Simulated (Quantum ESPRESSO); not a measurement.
# HfS2 (P-3m1): modes at Γ and the response to a field

Which modes does HfS2 (P-3m1) have at the zone centre?

Main program and level: Quantum ESPRESSO 7.5; DFT LDA, scalar-relativistic, plane waves, PseudoDojo norm-conserving pseudopotentials.

**What experiment says.**

“Stress-Tuned Optical Transitions in Layered 1T-MX2 (M=Hf, Zr, Sn; X=S, Se) Crystals” (2022, pmc:9565717) quotes from earlier work for HfS2, 1T layered (bulk crystal): lattice constant a (a, quoted experimental value) 3.63 Å [Literature value; measurement temperature not stated.]; lattice constant c (c, quoted experimental value) 5.86 Å [Literature value; measurement temperature not stated.].

For HfS2, 1T (CVT-grown single crystal with iodine transport agent, 300 K), “The effect of temperature and excitation energy on Raman scattering in bulk HfS2” (2022, arxiv:2212.05924) gives, by Raman scattering, 1.96 eV excitation: Raman mode (Eg (in-plane) at Gamma) 260.8 cm⁻¹; Raman mode (A1g (out-of-plane) at Gamma) 337.4 cm⁻¹.

Most raw output is cut from this account.

## Step 1: The structure

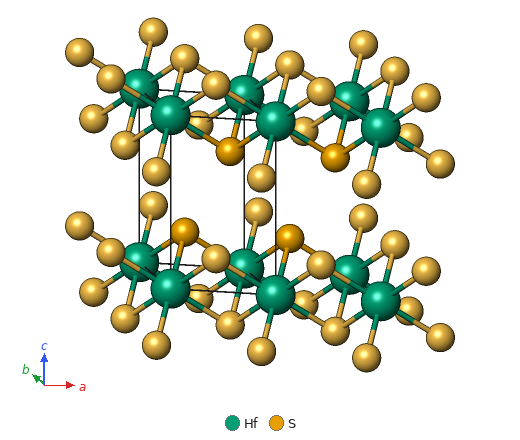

The cell as given, slightly off an axis (hafnium teal, sulfur orange). 2×1×1 cells are drawn. Some periodic images of atoms are drawn too.

## Step 2: A probe with smearing

Before anything dear is run, a loose run with smearing shows whether this is a metal and how far the cell is from rest.

File probe.in:

```
 &control
    calculation='scf',
    prefix='x',
    outdir='./tmp',
    pseudo_dir='./pseudo',
    tprnfor=.true.,
    tstress=.true.,
    verbosity='high',
 /
 &system
    ibrav=4,
    celldm(1)=6.87796849,
    celldm(3)=1.66376956,
    nat=3,
    ntyp=2,
    ecutwfc=58.0,
    occupations='smearing',
    smearing='gaussian',
    degauss=0.01,
 /
 &electrons
    conv_thr=1.0d-07,
    mixing_beta=0.7,
    electron_maxstep=100,
 /
ATOMIC_SPECIES
 Hf    178.4900  Hf.upf
 S      32.0600  S.upf
ATOMIC_POSITIONS crystal
 Hf     0.000000000   0.000000000   0.000000000
 S      0.666666670   0.333333330   0.763952050
 S      0.333333330   0.666666670   0.236047950
K_POINTS automatic
 6 6 4 0 0 0
```

On the command line:

```bash
$ OMP_NUM_THREADS=1 mpirun -n 4 pw.x -nk 4 -in probe.in > probe.out
```

It took 6.5 s on 4 MPI ranks of Arm Neoverse V1, shared host; 26 s of CPU time.

This step gave:

```
volume per atom   : 23.16 Å³
pressure          : -4.536 GPa
gap on the k-mesh : 1.072 eV
```

A gap of 1.1 eV opens on this mesh, so the crystal is taken as an insulator; the start stands at -4.5 GPa.

## Step 3: Relaxing the cell and atoms

The relaxation runs at a cutoff a fifth above that of the response, since stress converges more slowly with the basis than frequencies do. Forces and stress are brought to rest with tight thresholds.

File relax.in:

```
 &control
    calculation='vc-relax',
    prefix='x',
    outdir='./tmp',
    pseudo_dir='./pseudo',
    tprnfor=.true.,
    tstress=.true.,
    forc_conv_thr=2.0d-05,
    etot_conv_thr=1.0d-07,
    nstep=40,
 /
 &system
    ibrav=4,
    celldm(1)=6.87796849,
    celldm(3)=1.66376956,
    nat=3,
    ntyp=2,
    ecutwfc=70,
    occupations='fixed',
    nbnd=14,
 /
 &electrons
    conv_thr=1.0d-11,
    mixing_beta=0.7,
    electron_maxstep=100,
 /
 &ions
 /
 &cell
    press_conv_thr=0.2,
 /
ATOMIC_SPECIES
 Hf    178.4900  Hf.upf
 S      32.0600  S.upf
ATOMIC_POSITIONS crystal
 Hf     0.000000000   0.000000000   0.000000000
 S      0.666666670   0.333333330   0.763952050
 S      0.333333330   0.666666670   0.236047950
K_POINTS automatic
 9 9 4 0 0 0
```

On the command line:

```bash
$ OMP_NUM_THREADS=1 mpirun -n 4 pw.x -nk 4 -in relax.in > relax.out
```

Wall time 3.8 min (4 MPI ranks); 15 min of CPU time.

Relaxation path:

```tsv
step	energy less that of the first step (eV)	largest force (eV/Å)	pressure (GPa)	volume (Å³)
1	0.0000	0.3016	-4.61	69.47
2	-0.0372	0.0440	-2.08	67.85
3	-0.0483	0.2711	-0.10	66.51
4	-0.0518	0.2585	0.13	66.14
5	-0.0557	0.2025	0.13	65.80
6	-0.0594	0.1117	0.01	65.35
7	-0.0617	0.0175	-0.15	64.83
8	-0.0636	0.0280	-0.24	64.42
9	-0.0669	0.0671	-0.30	63.83
10	-0.0713	0.0959	-0.30	63.05
11	-0.0761	0.1089	-0.19	62.01
12	-0.0781	0.0803	-0.09	61.54
13	-0.0788	0.0374	-0.11	61.80
14	-0.0790	0.0031	-0.02	61.93
15	-0.0790	0.0003	0.00	61.92
16	-0.0788	0.0003	-0.01	61.92
```

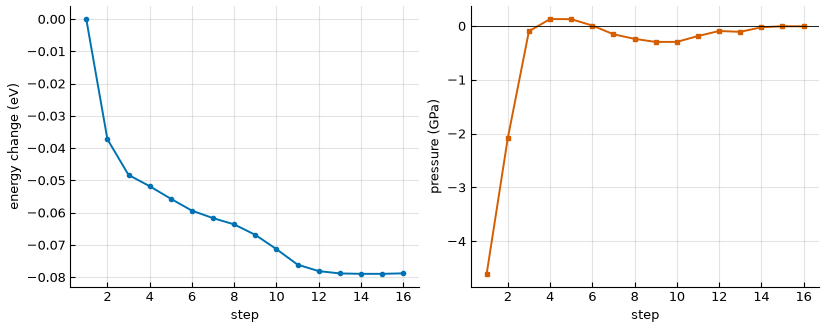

Energy and pressure along the relaxation.

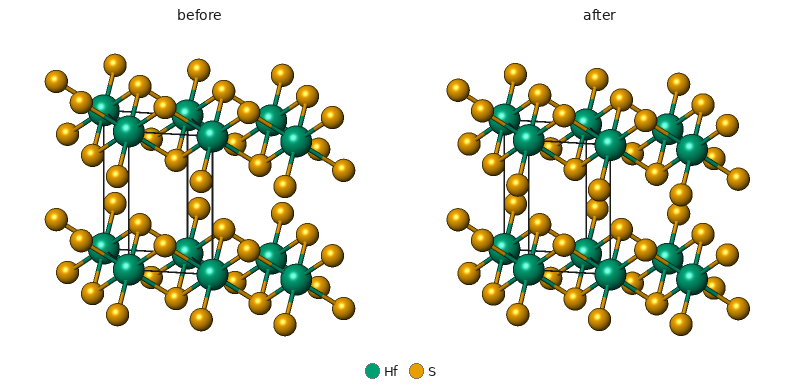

The structure before and after the relaxation, drawn at the same scale.

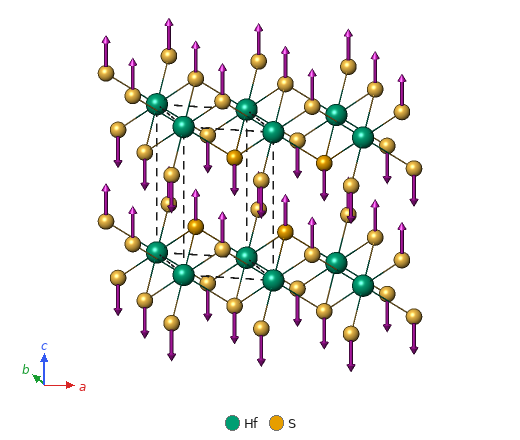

Displacements in the relaxation, exaggerated, measured against the changing cell; the longest in the cell stands for 0.10 Å. 2×1×1 cells are drawn. Some periodic images of atoms are drawn too.

```tsv
conventional cell, symmetrised	before	after	change
a (Å)	3.640	3.549	-2.5 %
b (Å)	3.640	3.549	-2.5 %
c (Å)	6.056	5.675	-6.3 %
volume (Å³/atom)	23.16	20.64	-10.9 %
```

The atoms that moved most (Å, as changes of fractional coordinates times the final cell):

```tsv
atom	dx	dy	dz	length
S2	0.000	0.000	-0.102	0.102
S3	0.000	0.000	0.102	0.102
```

Final coordinates:

```
Hf S
1.0
     3.54950    0.00000    0.00000
    -1.77475    3.07396    0.00000
     0.00000    0.00000    5.67529
Hf S
1 2
Direct
  0.00000 0.00000 0.00000
  0.66667 0.33333 0.74599
  0.33333 0.66667 0.25401
```

The last row of the table of steps is pw.x's closing run on a basis chosen anew for the final cell, so its energy can jump.

Numbers from this step:

* volume per atom: 20.64 Å³
* pressure: -0.005667 GPa
* gap on the k-mesh: 0.6546 eV

The volume changes by -10.9 % from the cell with which this run began.

## Step 4: Self-consistent run for the response

Perturbation theory inherits every error of the wavefunctions, so the threshold is set near the limit of the arithmetic. With a gap, occupations are fixed, which also allows the response to an electric field.

File scf.in:

```
 &control
    calculation='scf',
    prefix='x',
    outdir='./tmp',
    pseudo_dir='./pseudo',
    tprnfor=.true.,
    tstress=.true.,
 /
 &system
    ibrav=4,
    celldm(1)=6.70757894,
    celldm(3)=1.59890003,
    nat=3,
    ntyp=2,
    ecutwfc=58.0,
    occupations='fixed',
    nbnd=14,
 /
 &electrons
    conv_thr=1.0d-12,
    mixing_beta=0.7,
    electron_maxstep=100,
 /
ATOMIC_SPECIES
 Hf    178.4900  Hf.upf
 S      32.0600  S.upf
ATOMIC_POSITIONS crystal
 Hf     0.000000000   0.000000000   0.000000000
 S      0.666666667   0.333333333   0.745994782
 S      0.333333333   0.666666667   0.254005218
K_POINTS automatic
 9 9 4 0 0 0
```

On the command line:

```bash
$ OMP_NUM_THREADS=1 mpirun -n 4 pw.x -nk 4 -in scf.in > scf.out
```

The job ended after 16 s (4 MPI ranks).

This step gave:

```
pressure          : -0.007667 GPa
gap on the k-mesh : 0.6545 eV
```

The cell stands at -0.0077 GPa, close enough for phonons.

## Step 5: Linear response at Γ

At q = 0 one unit cell holds all displacements; symmetry groups them into irreducible representations that are solved one by one. The response to a field gives ε∞ and the Born charges, which polar modes need.

File ph.in:

```
phonons
 &inputph
    prefix='x',
    outdir='./tmp',
    fildyn='g.dyn',
    tr2_ph=1.0d-18,
    epsil=.true.,
 /
0.000000000000 0.000000000000 0.000000000000
```

On the command line:

```bash
$ OMP_NUM_THREADS=1 mpirun -n 4 ph.x -nk 4 -in ph.in > ph.out
```

It took 6.6 min on 4 MPI ranks; 26 min of CPU time.

Numbers from this step:

```
miss of the charge sum rule                                       : 0.09938 e
largest acoustic frequency at the zone centre before the sum rule : 0.65 cm⁻¹
highest optical zone-centre mode (no LO-TO term)                  : 334.8 cm⁻¹
lowest optical zone-centre mode                                   : 154.7 cm⁻¹
mean high-frequency dielectric constant                           : 10.75
largest Born charge in size (third of the trace)                  : 5.412 e
```

Born charge (rows field, columns displacement), before the sum rule (e), principal values of the symmetric part by kind of site:

```tsv
atom	atoms with these values	low	middle	high	mean
Hf1	1	2.15	7.04	7.04	5.41
S2	2	-3.57	-3.57	-1.08	-2.74
```

In full for S2:

```
-3.57  0.00  0.00
 0.00 -3.57  0.00
 0.00  0.00 -1.08
```

High-frequency dielectric tensor:

```
12.75  0.00  0.00
 0.00 12.75  0.00
 0.00  0.00  6.74
```

The acoustic modes at Γ come out as far as 0.7 cm⁻¹ from zero, where they should vanish, a small numerical error; the Born charges miss their sum rule by 0.099 e, too much: mesh or cutoff is short for the field response.

## Step 6: Modes with the sum rule

A rigid shift of the crystal must cost nothing, but grids and finite bases break this; the acoustic sum rule is imposed before the matrix is diagonalised again. With Born charges the intensities follow, and the static dielectric tensor.

File dynmat.in:

```
 &input
    fildyn='g.dyn',
    asr='crystal',
    fileig='dynmat.eig',
    lperm=.true.,
 /
```

On the command line:

```bash
$ dynmat.x -in dynmat.in > dynmat.out
```

It took 0.45 s on 1 thread.

Read from the output:

```
mean static dielectric constant : 34.52
```

Unit eigenvectors of the mass-weighted matrix after the sum rule; no LO-TO term. Modes at Γ, with each element's share of the kinetic energy:

```tsv
mode	frequency (cm⁻¹)	symmetry	Hf %	S %
1	0.0	acoustic	74	26
2	0.0	acoustic	74	26
3	0.0	acoustic	74	26
4	154.7	Eu	26	74
5	154.7	Eu	26	74
6	265.0	Eg	0	100
7	265.0	Eg	0	100
8	308.6	A2u	26	74
9	334.8	A1g	0	100
```

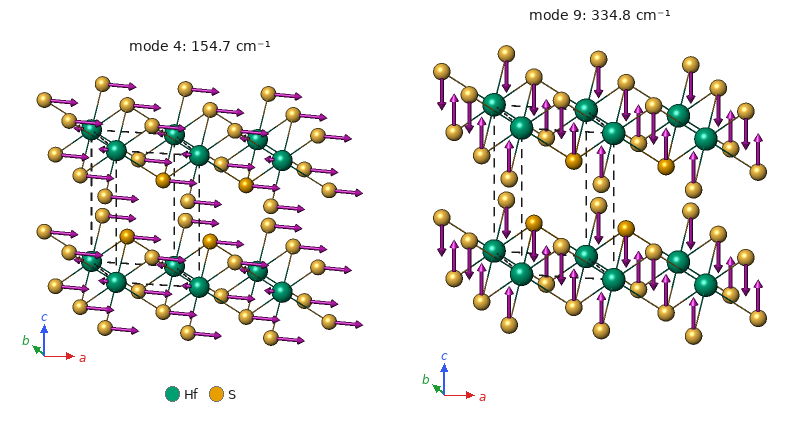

Displacement patterns of modes 4 and 9 at Γ; arrows are exaggerated. 2×1×1 cells are drawn. Some periodic images of atoms are drawn too.

Degenerate modes summed, no LO-TO term. Lines of the infrared spectrum (strongest = 100):

```tsv
position (cm⁻¹)	lines merged	label	IR intensity, relative
155	2	Eu	100
265	2	Eg	0.0
309	1	A2u	4.6
335	1	A1g	0.0
```

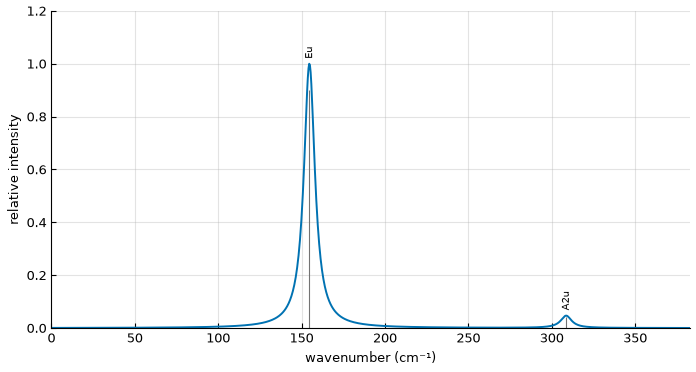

The infrared spectrum, broadened with Lorentzians of width 8 cm⁻¹; bars mark the lines.

Static dielectric tensor (ions relaxed, fixed cell):

```
48.00  0.00  0.00
 0.00 48.00  0.00
 0.00  0.00  7.56
```

The rule moves no optical mode by more than 0.1 cm⁻¹.

## Step 7: Modes along a direction of q (1 0 0)

A longitudinal polar mode sets up a macroscopic field that stiffens it; the term hangs on the direction from which q goes to zero.

File dynmat.in:

```
 &input
    fildyn='g.dyn',
    asr='crystal',
    fileig='dynmat.eig',
    q(1)=1.0,
    q(2)=0.0,
    q(3)=0.0,
 /
```

On the command line:

```bash
$ dynmat.x -in dynmat.in > dynmat.out
```

Elapsed: 0.45 s, on 1 thread.

Numbers from this step:

| Quantity | Value |
| --- | --- |
| highest mode moved by the LO-TO term | 300.1 cm⁻¹ |

Zone-centre frequencies as printed; negative means imaginary. Modes:

```tsv
mode	frequency (cm⁻¹)
1	0
2	0
3	0
4	154.7
5	265
6	265
7	300.1
8	308.6
9	334.8
```

The field moves one mode, from 155 to 300 cm⁻¹; the others stay.

## Step 8: The LO-TO splitting (0 0 1)

File dynmat.in:

```
 &input
    fildyn='g.dyn',
    asr='crystal',
    fileig='dynmat.eig',
    q(1)=0.0,
    q(2)=0.0,
    q(3)=1.0,
 /
```

On the command line:

```bash
$ dynmat.x -in dynmat.in > dynmat.out
```

Wall time 0.45 s (1 thread).

Read from the output:

| Quantity | Value |
| --- | --- |
| highest mode moved by the LO-TO term | 326.9 cm⁻¹ |

Zone-centre frequencies as printed; negative means imaginary. Modes:

```tsv
mode	frequency (cm⁻¹)
1	0
2	0
3	0
4	154.7
5	154.7
6	265
7	265
8	326.9
9	334.8
```

The field moves one mode, from 309 to 327 cm⁻¹; the others stay.

## Step 9: The LO-TO splitting (1 1 1)

File dynmat.in:

```
 &input
    fildyn='g.dyn',
    asr='crystal',
    fileig='dynmat.eig',
    q(1)=1.0,
    q(2)=1.0,
    q(3)=1.0,
 /
```

On the command line:

```bash
$ dynmat.x -in dynmat.in > dynmat.out
```

Elapsed: 0.45 s, on 1 thread.

Numbers from this step:

| Item | Value |
| --- | --- |
| highest mode moved by the LO-TO term | 320.1 cm⁻¹ |

Zone-centre frequencies as printed; negative means imaginary. Modes:

```tsv
mode	frequency (cm⁻¹)
1	0
2	0
3	0
4	154.7
5	265
6	265
7	267.2
8	320.1
9	334.8
```

The field moves 2 modes; the highest of them now lies at 320 cm⁻¹, where the highest that moved away lay at 309.

## Step 10: Results

| Quantity | Value |
| --- | --- |
| space group after relaxation | P-3m1 |
| volume per atom | 20.6 Å³ |
| gap on the k-mesh | 0.654 eV |
| highest optical zone-centre mode (no LO-TO term) | 334.8 cm⁻¹ |
| lowest optical zone-centre mode | 154.7 cm⁻¹ |
| highest mode moved by the LO-TO term (probably not converged in the k mesh) | 326.9 cm⁻¹ |
| mean high-frequency dielectric constant (probably not converged in the k mesh) | 10.7 |
| largest Born charge in size (third of the trace) (probably not converged in the k mesh) | 5.41 e |
| mean static dielectric constant (probably not converged in the k mesh) | 34.5 |
| imaginary optical modes at the zone centre (no q mesh in this session) | none |

At the LDA level the optical modes of HfS2 (P-3m1) at the zone centre (no LO-TO term) run from 155 to 335 cm⁻¹. Along the directions run, the highest mode that the macroscopic field moves lies at 327 cm⁻¹. Lattice motion raises the mean dielectric constant from 10.75 to 34.52. The Born charges miss their sum rule by 0.099 e, a sign that the k mesh or the cutoff is short for the field response. ε∞, the Born charges and what follows from them are probably not converged in the k mesh. Of the 6 optical modes, 3 are infrared active alone and 3 are Raman active alone; inversion symmetry keeps the two sets apart. Left out of this account: PBE with PseudoDojo NC, since it is gradient-corrected and no frozen-mode check or second program bears its response out. What is said of the levels holds for those shown. These are harmonic frequencies at zero temperature: anharmonic shifts and linewidths and thermal expansion are left out. Spin-orbit coupling is left out, which can matter for the heavy elements here. The structure comes from a database and need not be the phase that is stable at ambient conditions.

Comparison with the measured values:

```
                                      quantity  measured  LDA PseudoDojo norm-conserving, Quantum ESPRESSO
                        lattice constant a (Å)      3.63                                    3.549 (-2.2 %)
                        lattice constant c (Å)      5.86                                    5.675 (-3.2 %)
     Raman mode, Eg (in-plane) at Gamma (cm⁻¹)     260.8                                      265 (+1.6 %)
Raman mode, A1g (out-of-plane) at Gamma (cm⁻¹)     337.4                                      335 (-0.8 %)
```

Measured values from pmc:9565717 (2022) and arxiv:2212.05924 (2022).

How well it matches: The lattice constant a is off by -2.2 %: a clear miss. The lattice constant c is off by -3.2 %: a clear miss. The Raman mode is off by +1.6 %: good agreement. The Raman mode is off by -0.8 %: good agreement. The grades are ours: good and fair within 0.7 and 1.5 % for the lattice constant a, 0.8 and 2 % for the lattice constant c and 3 and 7 % for the Raman mode. For lattice constants and Raman mode the calculation has a static lattice, without zero-point motion or thermal expansion (measured at up to 300 K). Limits of convergence are named above.

[Host names and launcher messages were left out of these logs when they were recorded.]

[Logs are printed without paths, hosts, clocks, repeated set-up lines and the standing remarks that a program may print on its own settings, such as how far it seeks lower states.]

[Hosts, paths, dates, database ids (printed as entryN), source tags and the programs' standing remarks are cut or masked in the printed files.]
